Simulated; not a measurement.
**Eu: density, localisation and related maps**

Input file:

```
crystal:
  lattice:
    - [-2.303, 2.303, 2.303]
    - [2.303, -2.303, 2.303]
    - [2.303, 2.303, -2.303]
  atoms:
    - { symbol: Eu, position: [0.0, 0.0, 0.0] }
basis:
  ecutwfc: 557.833418042754
kpoints:
  mp_grid:
    grid: [7, 7, 7]
    shift: [0.0, 0.0, 0.0]
  band_path:
    path:
      - [0.0, 0.0, 0.0]
      - [0.5, -0.5, 0.5]
      - [0.0, 0.0, 0.5]
      - [0.0, 0.0, 0.0]
      - [0.25, 0.25, 0.25]
      - [0.5, -0.5, 0.5]
    npoints: 6
hamiltonian:
  xc: pbe
magnetization:
  spin_polarized: true
  per_species:
    Eu: 9.1
scf:
  convergence:
    dr2_threshold: 1.0e-08
  occupations:
    method: fermi_dirac
    width: 0.15
output:
  write_density: true
  write_potential: true
  volumetric_format: npy
  elf: true
```

Run with:

```sh
python bands.py
```

Below, planes, directions and counts refer to the conventional cell (a = 4.61 Å, b = 4.61 Å, c = 4.61 Å, α = 90.00°, β = 90.00°, γ = 90.00°).

Space group Im-3m; no Hubbard U on the f states and no spin–orbit coupling; spin-polarised.

Theory: DFT PBE, plane waves, PAW.

The density is the valence pseudo-density of a PAW calculation; it isn't the true density close to the nuclei.

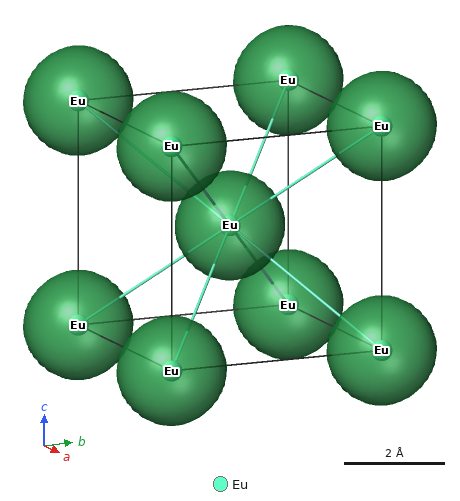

Figure 1. Isosurface of the spin density (up minus down) at +0.08 e/Å³ (green), seen slightly off an axis. Sticks mark near contacts.

Which atoms carry the moments, and with what signs?

Answer. The spin density sits on Eu: +7.1 μB (×2) in one cell of 2 atoms: parallel moments, as they must be, since the calculation's own cell holds one magnetic site. The cell of the calculation (1 atoms) carries 7.4 μB of net spin moment.

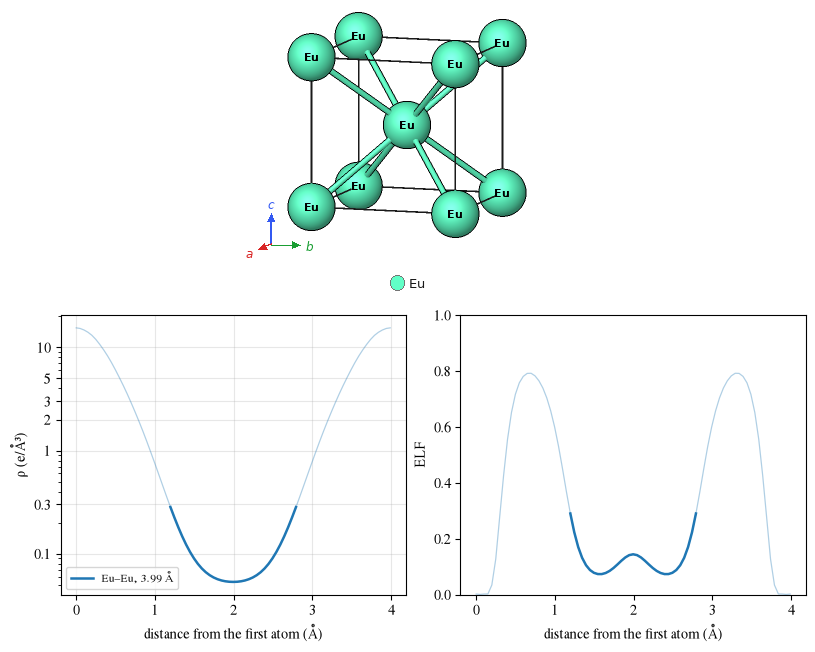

Figure 2. Valence pseudo-density and ELF along straight lines between neighbouring atoms. Thin, pale parts lie inside the atomic spheres. The structure is drawn too.

What can be read from the curves?

Answer. Eu–Eu (3.99 Å): ρ is about 0.05 e/Å³ halfway; the ELF is about 0.15 at the midpoint (no shared electron pair shows on this line).

Metal or insulator at this level of theory?

Answer. It is metallic or semimetallic at this level of theory: no gap opens.

Time and hardware: the run behind this took 6.8 s (wall time) on one thread (processor not recorded). The program was a development build.
